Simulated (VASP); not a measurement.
# V4GaS8: magnetic orders, part 2 of 3

Wanted: the lowest of several collinear orders of V4GaS8. The start is a cell from a database of measured crystal structures.

VASP 6.6.1, plane waves and PAW; the level of theory is named at each step.

Still holding for the runs below: The magnetic state follows from one typed start and may not be the lowest.

So far: Starting point; Magnetic order, start order ferro.

## 2. Magnetic order, start order ferro (continued)

Level of this step: PBE, DFT+U (V d 3.2 eV), spin-polarised, from parallel moments; plane waves and PAW (V_sv, Ga_d, S) (VASP).

Force by atom:

```
atom  x (eV/Å)  y (eV/Å)  z (eV/Å)  size
  V1      0.00     -2.09      1.24  2.43
  V2      1.81      1.04      1.24  2.43
  V3     -1.81      1.04      1.24  2.43
  V4      0.00      0.00     -2.18  2.18
 Ga5      0.00      0.00      0.00  0.00
  S6      0.00      0.00     -0.99  0.99
  S7      0.00     -0.56      0.22  0.60
  S8      0.49      0.28      0.22  0.60
  S9     -0.49      0.28      0.22  0.60
 S10      0.00      1.52     -0.61  1.64
 S11     -1.32     -0.76     -0.61  1.64
 S12      1.32     -0.76     -0.61  1.64
 S13      0.00      0.00      0.61  0.61
```

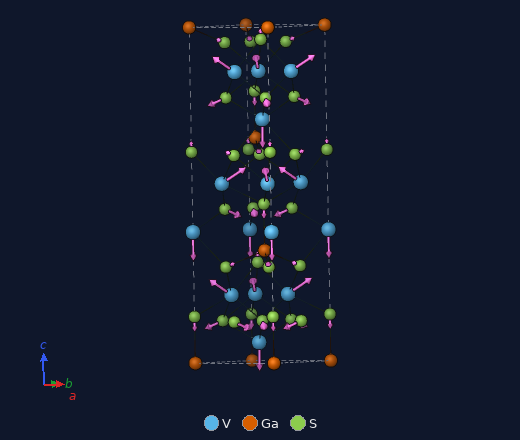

Force as arrows, the longest 2.43 eV/Å. Bonds to atoms that aren't drawn are left out. Some periodic images of atoms are drawn too.

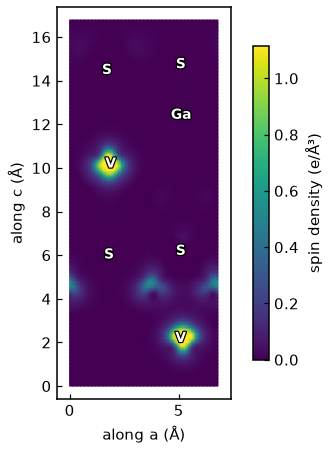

Spin density in the ac plane of the conventional cell at fractional y = 0.032, with atoms of V and Ga and S within 0.2 Å of it. The map starts off the cell's origin, so that atoms lie inside it.

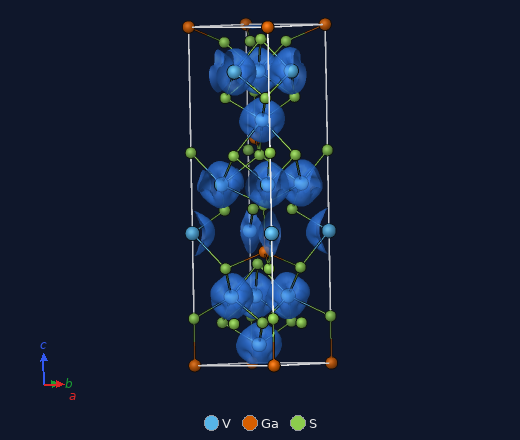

Surface of spin density = 0.081 e/Å³, which holds about 70 % of the integral of its size. Bonds to atoms that aren't drawn are left out.

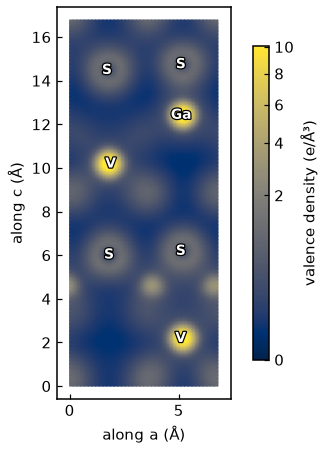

Valence density in the ac plane of the conventional cell at fractional y = 0.032, with atoms of V and Ga and S within 0.2 Å of it. It is the smooth field of the valence electrons, not physical close to the nuclei. The map starts off the cell's origin, so that atoms lie inside it. The colour scale is stretched toward low values.

The largest moment at the end is 1.87 μB, and the moments of the cell sum to 6.85 μB.

## 3. Magnetic order, start order antiferro

This step: PBE, DFT+U (V d 3.2 eV), spin-polarised, from moments of both signs; plane waves and PAW (V_sv, Ga_d, S) (VASP 6.6.1).

INCAR reads:

```
SYSTEM = V4GaS8
PREC = Normal
ENCUT = 350
EDIFF = 1E-06
NELM = 150
ISMEAR = -1
SIGMA = 0.05
LREAL = .FALSE.
ALGO = Normal
GGA = PE
NBANDS = 73
ISPIN = 2
MAGMOM = 2 2 -2 -2 0 0 0 0 0 0 0 0 0
LDAU = .TRUE.
LDAUTYPE = 2
LDAUL = 2 -1 -1
LDAUU = 3.2 0 0
LDAUJ = 0 0 0
LDAUPRINT = 1
LASPH = .TRUE.
LMAXMIX = 4
LORBIT = 11
LWAVE = .FALSE.
LCHARG = .TRUE.
KPAR = 4
AMIX = 0.2
BMIX = 1E-04
AMIX_MAG = 0.8
BMIX_MAG = 1E-04
```

POSCAR reads:

```
V4GaS8
1.0
    3.3995000000      1.9627022401      5.5940000000
   -3.3995000000      1.9627022401      5.5940000000
    0.0000000000     -3.9254044802      5.5940000000
V Ga S
4 1 8
Direct
    0.3944000000      0.3944000000      0.8115000000
    0.8115000000      0.3944000000      0.3944000000
    0.3944000000      0.8115000000      0.3944000000
    0.3903000000      0.3903000000      0.3903000000
    0.0000000000      0.0000000000      0.0000000000
    0.1384000000      0.1384000000      0.1384000000
    0.1344000000      0.1344000000      0.5863000000
    0.5863000000      0.1344000000      0.1344000000
    0.1344000000      0.5863000000      0.1344000000
    0.6245000000      0.6245000000      0.1187000000
    0.1187000000      0.6245000000      0.6245000000
    0.6245000000      0.1187000000      0.6245000000
    0.6285000000      0.6285000000      0.6285000000
```

KPOINTS reads:

```
Automatic mesh
0
Gamma
6 6 6
0 0 0
```

Potentials, in the order of the species: V_sv, Ga_d and S (PBE family, release 64).

Launch:

```
$ mpirun -np 4 vasp_std
```

The program printed:

```text
[... set-up lines as in an earlier step ...]
 entering main loop
       N       E                     dE             d eps       ncg     rms          rms(c)
DAV:   1     0.123795346603E+04    0.12380E+04   -0.47037E+04 24438   0.133E+03
DAV:   2     0.982439699746E+02   -0.11397E+04   -0.10763E+04 20961   0.446E+02
DAV:   3    -0.712922060298E+02   -0.16954E+03   -0.15977E+03 25404   0.151E+02
DAV:   4    -0.821839289593E+02   -0.10892E+02   -0.10761E+02 24235   0.392E+01
DAV:   5    -0.825784935480E+02   -0.39456E+00   -0.39353E+00 26427   0.786E+00    0.481E+01
DAV:   6    -0.721111557976E+02    0.10467E+02   -0.36860E+01 24995   0.335E+01    0.225E+01
DAV:   7    -0.715647730211E+02    0.54638E+00   -0.48909E+00 25591   0.148E+01    0.182E+01
DAV:   8    -0.718969368523E+02   -0.33216E+00   -0.33319E+00 25710   0.107E+01    0.158E+01
DAV:   9    -0.715025531599E+02    0.39438E+00   -0.23413E+00 24837   0.921E+00    0.706E+00
DAV:  10    -0.715669115999E+02   -0.64358E-01   -0.52125E-01 24337   0.451E+00    0.460E+00
DAV:  11    -0.716968634766E+02   -0.12995E+00   -0.30264E-01 23275   0.244E+00    0.269E+00
DAV:  12    -0.718108541017E+02   -0.11399E+00   -0.27585E-01 22926   0.220E+00    0.187E+00
DAV:  13    -0.718562318280E+02   -0.45378E-01   -0.61451E-02 24800   0.139E+00    0.133E+00
DAV:  14    -0.718948057665E+02   -0.38574E-01   -0.46946E-02 24814   0.109E+00    0.953E-01
DAV:  15    -0.719200632767E+02   -0.25258E-01   -0.30822E-02 22750   0.916E-01    0.682E-01
DAV:  16    -0.719371047107E+02   -0.17041E-01   -0.21943E-02 23917   0.732E-01    0.462E-01
DAV:  17    -0.719455819767E+02   -0.84773E-02   -0.87872E-03 24781   0.480E-01    0.320E-01
DAV:  18    -0.719494410990E+02   -0.38591E-02   -0.40043E-03 24807   0.294E-01    0.200E-01
DAV:  19    -0.719511343293E+02   -0.16932E-02   -0.24298E-03 23758   0.215E-01    0.154E-01
DAV:  20    -0.719519493427E+02   -0.81501E-03   -0.11336E-03 23103   0.169E-01    0.102E-01
DAV:  21    -0.719523489315E+02   -0.39959E-03   -0.70666E-04 24079   0.129E-01    0.706E-02
DAV:  22    -0.719525714177E+02   -0.22249E-03   -0.26886E-04 24249   0.925E-02    0.521E-02
DAV:  23    -0.719527056351E+02   -0.13422E-03   -0.16711E-04 23754   0.766E-02    0.379E-02
DAV:  24    -0.719527690394E+02   -0.63404E-04   -0.73982E-05 24179   0.465E-02    0.300E-02
DAV:  25    -0.719528132048E+02   -0.44165E-04   -0.53981E-05 23776   0.456E-02    0.222E-02
DAV:  26    -0.719528382912E+02   -0.25086E-04   -0.19310E-05 23741   0.229E-02    0.183E-02
DAV:  27    -0.719528539586E+02   -0.15667E-04   -0.11731E-05 23304   0.202E-02    0.146E-02
DAV:  28    -0.719528671335E+02   -0.13175E-04   -0.31231E-05 23883   0.353E-02    0.111E-02
DAV:  29    -0.719528783069E+02   -0.11173E-04   -0.15748E-05 22596   0.200E-02    0.972E-03
DAV:  30    -0.719528835793E+02   -0.52724E-05   -0.39936E-06 19217   0.119E-02    0.666E-03
DAV:  31    -0.719528853733E+02   -0.17940E-05   -0.43815E-06 19732   0.128E-02    0.405E-03
DAV:  32    -0.719528864043E+02   -0.10310E-05   -0.18041E-06 15407   0.711E-03    0.317E-03
DAV:  33    -0.719528868223E+02   -0.41802E-06   -0.54455E-07 11981   0.449E-03
   1 F= -.71952887E+02 E0= -.71952872E+02  d E =-.289649E-04  mag=    -1.0000
```

Run time: 3.4 min. Hardware: 4 MPI ranks of Intel Xeon 6975P-C (Granite Rapids), shared host; peak memory 3.2 GiB.

OUTCAR, selected parts (step 3):

```text
The static configuration has the point symmetry C_3v.

 Found     68 irreducible k-points:

   k-points           NKPTS =     68   k-points in BZ     NKDIM =     68   number of bands    NBANDS=     73

   NELECT =     113.0000    total number of electrons

atom =   1  type =  1  l = 2

 onsite density matrix

spin component  1

  0.5026  0.0538  0.0624  0.1677  0.1059
  0.0538  0.3474  0.1681  0.0287  0.0631
  0.0624  0.1681  0.3666  0.0066  0.2015
  0.1677  0.0287  0.0066  0.4925  0.0467
  0.1059  0.0631  0.2015  0.0467  0.3707

spin component  2

  0.1443  0.0035  0.0066 -0.0765  0.0005
  0.0035  0.2036 -0.0088  0.0111 -0.0524
  0.0066 -0.0088  0.1392  0.0120 -0.0684
 -0.0765  0.0111  0.0120  0.2249  0.0014
  0.0005 -0.0524 -0.0684  0.0014  0.2225

 occupancies and eigenvectors

  o =  0.0804  v =  0.0000  0.0000  0.0000  0.0000  0.0000  0.4850 -0.2651 -0.6425  0.3346 -0.4119      0.0000  0.0000  0.0000  0.0000  0.0000  0.0000  0.0000  0.0000  0.0000  0.0000
  o =  0.1071  v =  0.0000  0.0000  0.0000  0.0000  0.0000  0.7061  0.1527  0.4604  0.3929  0.3342      0.0000  0.0000  0.0000  0.0000  0.0000  0.0000  0.0000  0.0000  0.0000  0.0000
  o =  0.1272  v = -0.0634  0.4265 -0.7276 -0.0592  0.5303  0.0000  0.0000  0.0000  0.0000  0.0000      0.0000  0.0000  0.0000  0.0000  0.0000  0.0000  0.0000  0.0000  0.0000  0.0000
  o =  0.1912  v =  0.0000  0.0000  0.0000  0.0000  0.0000  0.0337  0.8189 -0.5019 -0.0249  0.2752      0.0000  0.0000  0.0000  0.0000  0.0000  0.0000  0.0000  0.0000  0.0000  0.0000
  o =  0.2695  v =  0.0000  0.0000  0.0000  0.0000  0.0000 -0.4944 -0.1225 -0.1044  0.7971  0.3070      0.0000  0.0000  0.0000  0.0000  0.0000  0.0000  0.0000  0.0000  0.0000  0.0000
  o =  0.2862  v =  0.0000  0.0000  0.0000  0.0000  0.0000  0.1435 -0.4698 -0.3353 -0.3124  0.7407      0.0000  0.0000  0.0000  0.0000  0.0000  0.0000  0.0000  0.0000  0.0000  0.0000
  o =  0.2871  v = -0.3328 -0.6679  0.0741  0.2209  0.6236  0.0000  0.0000  0.0000  0.0000  0.0000      0.0000  0.0000  0.0000  0.0000  0.0000  0.0000  0.0000  0.0000  0.0000  0.0000
  o =  0.3251  v =  0.6481 -0.3872 -0.1118 -0.6246  0.1657  0.0000  0.0000  0.0000  0.0000  0.0000      0.0000  0.0000  0.0000  0.0000  0.0000  0.0000  0.0000  0.0000  0.0000  0.0000
  o =  0.5498  v =  0.3762 -0.3422 -0.5165  0.6099 -0.3203  0.0000  0.0000  0.0000  0.0000  0.0000      0.0000  0.0000  0.0000  0.0000  0.0000  0.0000  0.0000  0.0000  0.0000  0.0000
  o =  0.7907  v = -0.5689 -0.3241 -0.4312 -0.4307 -0.4470  0.0000  0.0000  0.0000  0.0000  0.0000      0.0000  0.0000  0.0000  0.0000  0.0000  0.0000  0.0000  0.0000  0.0000  0.0000

atom =   2  type =  1  l = 2

 onsite density matrix

spin component  1

  0.3120 -0.0237 -0.1433  0.0458 -0.0042
 -0.0237  0.4811 -0.0897 -0.0485  0.1851
 -0.1433 -0.0897  0.3666 -0.1423 -0.1548
  0.0458 -0.0485 -0.1423  0.3588 -0.0166
 -0.0042  0.1851 -0.1548 -0.0166  0.5613

spin component  2

  0.2025  0.0106  0.0625 -0.0605  0.0341
  0.0106  0.2291 -0.0060 -0.0037 -0.0683
  0.0625 -0.0060  0.1392  0.0136  0.0284
 -0.0605 -0.0037  0.0136  0.1993  0.0127
  0.0341 -0.0683  0.0284  0.0127  0.1643

 occupancies and eigenvectors

  o =  0.0804  v =  0.0000  0.0000  0.0000  0.0000  0.0000  0.5992 -0.1572 -0.6425  0.3969 -0.2141      0.0000  0.0000  0.0000  0.0000  0.0000  0.0000  0.0000  0.0000  0.0000  0.0000
  o =  0.1071  v =  0.0000  0.0000  0.0000  0.0000  0.0000 -0.0636  0.4166 -0.4604 -0.0642  0.7786      0.0000  0.0000  0.0000  0.0000  0.0000  0.0000  0.0000  0.0000  0.0000  0.0000
  o =  0.1272  v =  0.4910  0.1620  0.7276  0.3989  0.2103  0.0000  0.0000  0.0000  0.0000  0.0000      0.0000  0.0000  0.0000  0.0000  0.0000  0.0000  0.0000  0.0000  0.0000  0.0000
  o =  0.1912  v =  0.0000  0.0000  0.0000  0.0000  0.0000  0.2214  0.3879  0.5019  0.7217  0.1668      0.0000  0.0000  0.0000  0.0000  0.0000  0.0000  0.0000  0.0000  0.0000  0.0000
  o =  0.2695  v =  0.0000  0.0000  0.0000  0.0000  0.0000  0.5131  0.6291  0.1044 -0.5047 -0.2746      0.0000  0.0000  0.0000  0.0000  0.0000  0.0000  0.0000  0.0000  0.0000  0.0000
  o =  0.2862  v =  0.0000  0.0000  0.0000  0.0000  0.0000 -0.5697  0.5055 -0.3353  0.2507 -0.4946      0.0000  0.0000  0.0000  0.0000  0.0000  0.0000  0.0000  0.0000  0.0000  0.0000
  o =  0.2871  v =  0.7065 -0.1427 -0.0741 -0.6888  0.0236  0.0000  0.0000  0.0000  0.0000  0.0000      0.0000  0.0000  0.0000  0.0000  0.0000  0.0000  0.0000  0.0000  0.0000  0.0000
  o =  0.3251  v =  0.1805  0.7345 -0.1118  0.0230 -0.6441  0.0000  0.0000  0.0000  0.0000  0.0000      0.0000  0.0000  0.0000  0.0000  0.0000  0.0000  0.0000  0.0000  0.0000  0.0000
  o =  0.5498  v = -0.4655  0.3571  0.5165 -0.6013  0.1657  0.0000  0.0000  0.0000  0.0000  0.0000      0.0000  0.0000  0.0000  0.0000  0.0000  0.0000  0.0000  0.0000  0.0000  0.0000
  o =  0.7907  v = -0.1026 -0.5351  0.4312 -0.0653 -0.7162  0.0000  0.0000  0.0000  0.0000  0.0000      0.0000  0.0000  0.0000  0.0000  0.0000  0.0000  0.0000  0.0000  0.0000  0.0000

atom =   3  type =  1  l = 2

 onsite density matrix

spin component  1

  0.1428  0.0137  0.0137 -0.0610  0.0037
  0.0137  0.2412 -0.0154  0.0270 -0.0453
  0.0137 -0.0154  0.1130  0.0267 -0.0079
 -0.0610  0.0270  0.0267  0.2100  0.0137
  0.0037 -0.0453 -0.0079  0.0137  0.1470

spin component  2

  0.5243 -0.0878  0.0368  0.0858 -0.1871
[...]
o =  0.2251  v =  0.2812 -0.7161 -0.0000 -0.4135  0.4870  0.0000  0.0000  0.0000  0.0000  0.0000      0.0000  0.0000  0.0000  0.0000  0.0000  0.0000  0.0000  0.0000  0.0000  0.0000
  o =  0.2575  v =  0.0000  0.0000  0.0000  0.0000  0.0000 -0.1714 -0.4813 -0.1855  0.8336  0.0990      0.0000  0.0000  0.0000  0.0000  0.0000  0.0000  0.0000  0.0000  0.0000  0.0000
  o =  0.3029  v =  0.0000  0.0000  0.0000  0.0000  0.0000 -0.2382  0.7614 -0.0000  0.4396 -0.4126      0.0000  0.0000  0.0000  0.0000  0.0000  0.0000  0.0000  0.0000  0.0000  0.0000
  o =  0.4069  v =  0.0000  0.0000  0.0000  0.0000  0.0000 -0.7706  0.0485  0.4459 -0.0840  0.4449      0.0000  0.0000  0.0000  0.0000  0.0000  0.0000  0.0000  0.0000  0.0000  0.0000
  o =  0.7119  v =  0.0000  0.0000  0.0000  0.0000  0.0000 -0.4396 -0.4126 -0.0000 -0.2382 -0.7614      0.0000  0.0000  0.0000  0.0000  0.0000  0.0000  0.0000  0.0000  0.0000  0.0000
  o =  0.7692  v =  0.0000  0.0000  0.0000  0.0000  0.0000 -0.3561  0.1267 -0.8756 -0.2194  0.2056      0.0000  0.0000  0.0000  0.0000  0.0000  0.0000  0.0000  0.0000  0.0000  0.0000

 E-fermi :   6.5070

 spin component 1
 k-point     1 :       0.0000    0.0000    0.0000
  band No.  band energies     occupation
    ...
     52       5.0505      1.00000
     53       5.3057      1.00000
     54       5.7124      1.00000
     55       5.8303      1.00000
     56       5.9816      0.99997
     57       6.8911      0.00046
     58       7.1341      0.00000
     59       7.4476      0.00000
     60       7.6886      0.00000
     61       8.2454      0.00000
    ...

 k-point     2 :       0.1667   -0.0000    0.0000
  band No.  band energies     occupation
    ...
     52       4.9990      1.00000
     53       5.2460      1.00000
     54       5.4855      1.00000
     55       5.7349      1.00000
     56       6.0005      0.99996
     57       6.9514      0.00014
     58       7.2401      0.00000
     59       7.3912      0.00000
     60       7.8775      0.00000
     61       8.2860      0.00000
    ...

 k-point     3 :      -0.0000    0.1667    0.0000
  band No.  band energies     occupation
    ...
     52       5.0318      1.00000
     53       5.2297      1.00000
     54       5.5506      1.00000
     55       5.7317      1.00000
     56       5.8409      1.00000
     57       6.9901      0.00006
     58       7.2785      0.00000
     59       7.4383      0.00000
     60       7.7857      0.00000
     61       8.3251      0.00000
    ...

 k-point     4 :       0.3333    0.0000   -0.0000
  band No.  band energies     occupation
    ...
     52       4.9412      1.00000
     53       5.1518      1.00000
     54       5.3813      1.00000
     55       5.5031      1.00000
     56       5.9693      0.99998
     57       7.0210      0.00003
     58       7.3326      0.00000
     59       7.4414      0.00000
     60       8.0641      0.00000
     61       8.1596      0.00000
    ...

  Total       14.4456532     13.1906764     11.9567436     -1.0868418     -0.4217058      0.7317056
  in kB      103.3485980     94.3701124     85.5421818     -7.7755966     -3.0170119      5.2348443
  external PRESSURE =      94.4202974 kB  Pullay stress =       0.0000000 kB

 POSITION                                       TOTAL-FORCE (eV/Angst)
 -----------------------------------------------------------------------------------
      0.00000     -1.63729      8.95208         0.442897     -1.482243      0.623892
      1.41793      0.81864      8.95208         1.505109      0.357562      0.623892
     -1.41793      0.81864      8.95208        -1.469953      0.848678      0.808060
      0.00000      0.00000      6.55001        -0.495180      0.285892     -1.877528
      0.00000      0.00000      0.00000        -0.089187      0.051492      0.115598
      0.00000      0.00000      2.32263        -0.098418      0.056822     -1.050441
      0.00000     -1.77389      4.78343         0.020330     -0.603009      0.229118
      1.53623      0.88695      4.78343         0.532387      0.283898      0.229118
     -1.53623      0.88695      4.78343        -0.437877      0.252809      0.187924
      0.00000      1.98547      7.65091         0.042555      1.517150     -0.349143
     -1.71947     -0.99273      7.65091        -1.292612     -0.795429     -0.349143
      1.71947     -0.99273      7.65091         1.490804     -0.860716      0.088715
      0.00000      0.00000     10.54749        -0.150854      0.087096      0.719935
 -----------------------------------------------------------------------------------
    total drift:                               -0.000327      0.000189     -0.009083

  FREE ENERGIE OF THE ION-ELECTRON SYSTEM (eV)
  ---------------------------------------------------
  free  energy   TOTEN  =       -71.9528868223 eV

  energy  without entropy=      -71.9528578574  energy(sigma->0) =      -71.95287234

 total charge
# of ion       s       p       d       tot
------------------------------------------
    1        2.264   6.256   2.985  11.504
    2        2.264   6.256   2.985  11.504
    3        2.261   6.253   3.008  11.521
    4        2.251   6.247   3.040  11.538
    5        0.841   0.767  10.046  11.654
    6        1.334   2.411   0.000   3.745
    7        1.332   2.422   0.000   3.754
    8        1.332   2.422   0.000   3.754
    9        1.332   2.420   0.000   3.752
   10        1.360   2.430   0.000   3.790
   11        1.360   2.430   0.000   3.790
   12        1.362   2.425   0.000   3.787
   13        1.360   2.408   0.000   3.768
--------------------------------------------------
tot         20.652  45.146  22.063  87.861

 magnetization (x)
# of ion       s       p       d       tot
------------------------------------------
    1        0.012   0.013   1.141   1.166
    2        0.012   0.013   1.141   1.166
    3       -0.013  -0.015  -1.325  -1.353
    4       -0.021  -0.021  -1.819  -1.861
    5       -0.001  -0.003   0.000  -0.004
    6       -0.002  -0.009   0.000  -0.011
    7        0.002   0.018   0.000   0.020
    8        0.002   0.018   0.000   0.020
    9       -0.001  -0.018   0.000  -0.019
   10        0.002   0.046   0.000   0.047
   11        0.002   0.046   0.000   0.047
   12       -0.001  -0.048   0.000  -0.050
   13       -0.000  -0.018   0.000  -0.018
--------------------------------------------------
tot         -0.008   0.020  -0.861  -0.848

[... 6 parts as in an earlier step ...]

[... 10 further parts left out ...]
```

The gap is read on the k-mesh alone, so it is an upper bound where the band edges lie off the mesh.

This step gave:

| Property | Result |
| --- | --- |
| electronic cycles | 33 |
| free energy (TOTEN) | -71.9529 eV |
| Fermi energy | 6.507 eV |
| moment of the cell, from the last line of the log | -1 μB |
| metallic | no |
| gap on the k-mesh | 0.7993 eV |
| least direct gap on the k-mesh | 0.8700 eV |

Spin moment in the PAW sphere by atom:

```
atom  spin moment in the PAW sphere (μB)
  V1                                1.17
  V2                                1.17
  V3                               -1.35
  V4                               -1.86
 Ga5                                0.00
  S6                               -0.01
  S7                                0.02
  S8                                0.02
  S9                               -0.02
 S10                                0.05
 S11                                0.05
 S12                               -0.05
 S13                               -0.02
```

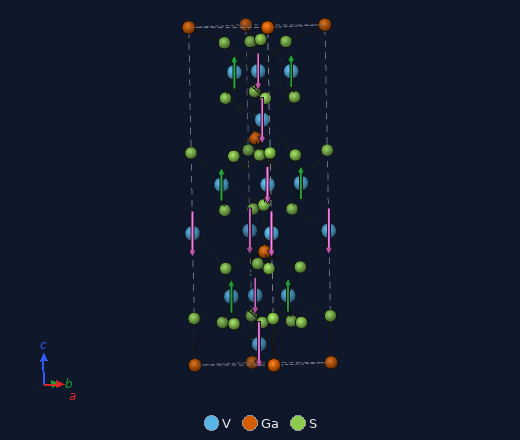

Spin moment in the PAW sphere as arrows, the longest 1.86 μB. Up and down stand for the sign. Arrows give size and sign along the axis of quantisation, drawn up and down the page. The two directions have two colours. Bonds to atoms that aren't drawn are left out. Some periodic images of atoms are drawn too.

Force by atom:

```
atom  x (eV/Å)  y (eV/Å)  z (eV/Å)  size
  V1      0.44     -1.48      0.62  1.67
  V2      1.51      0.36      0.62  1.67
  V3     -1.47      0.85      0.81  1.88
  V4     -0.50      0.29     -1.88  1.96
 Ga5     -0.09      0.05      0.12  0.15
  S6     -0.10      0.06     -1.05  1.06
  S7      0.02     -0.60      0.23  0.65
  S8      0.53      0.28      0.23  0.65
  S9     -0.44      0.25      0.19  0.54
 S10      0.04      1.52     -0.35  1.56
 S11     -1.29     -0.80     -0.35  1.56
 S12      1.49     -0.86      0.09  1.72
 S13     -0.15      0.09      0.72  0.74
```

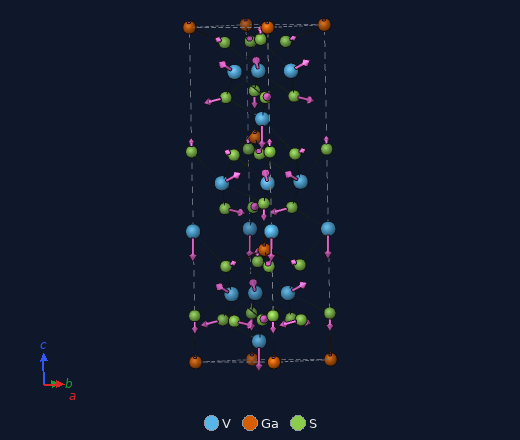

Force as arrows, the longest 1.96 eV/Å. Bonds to atoms that aren't drawn are left out. Some periodic images of atoms are drawn too.

[end of part 2 of 3]

[Lines on the potential files, build, host, timing and source positions are cut from VASP's logs without a mark.]

[Logs are printed without paths, hosts, clocks, repeated set-up lines and the standing remarks that a program may print on its own settings, such as how far it seeks lower states.]

[Hosts, paths, dates, database ids (printed as entryN), source tags and the programs' standing remarks are cut or masked in the printed files.]

[Runs that stopped without an error message from VASP are left out.]

[In band tables of VASP the shares of atoms and orbitals are scaled to a sum of 1 inside the atoms' spheres.]
